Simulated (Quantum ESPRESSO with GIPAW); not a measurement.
# Which axis? Three views of ReNH₄O₄

ReNH₄O₄, tetragonal, space group I4₁/a (No. 88), with a = 6.028 Å and c = 11.738 Å. Cell and atoms were relaxed with PBEsol with D3(BJ) dispersion in Quantum ESPRESSO with GIPAW.

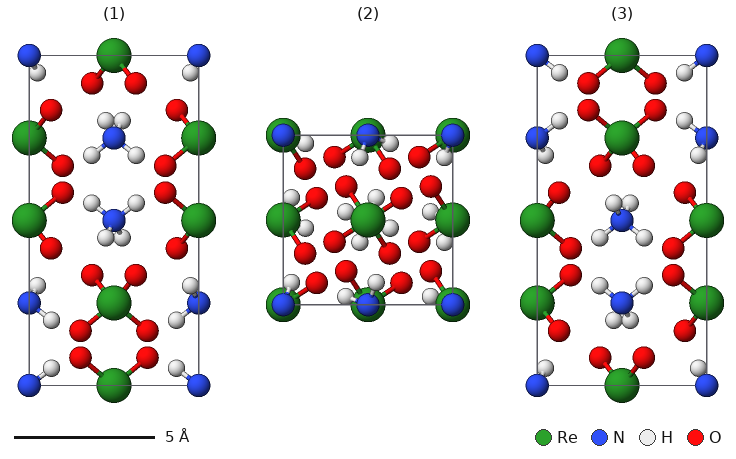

## Exercises

1. Which panel looks down c?

## Answers

1. Panel (2). Down c the outline of a tetragonal cell is a square, 6.03 Å on a side. The other two show rectangles of 6.03 by 11.74 Å.

Atoms that lie behind one another merge in such a view: the 55 balls drawn show at 47 places down a, 47 places down b and 41 places down c.

Measured cost: 34 min on 8 MPI ranks of AMD EPYC 7R43 (Zen 3), shared host (Quantum ESPRESSO's pw.x, cell relaxation, PBEsol-D3(BJ), ReH4NO4, 20 atoms, k-mesh 4×4×4, cutoff 60 Ry).

[This study's Quantum ESPRESSO runs used a patched development version (8.0dev).]
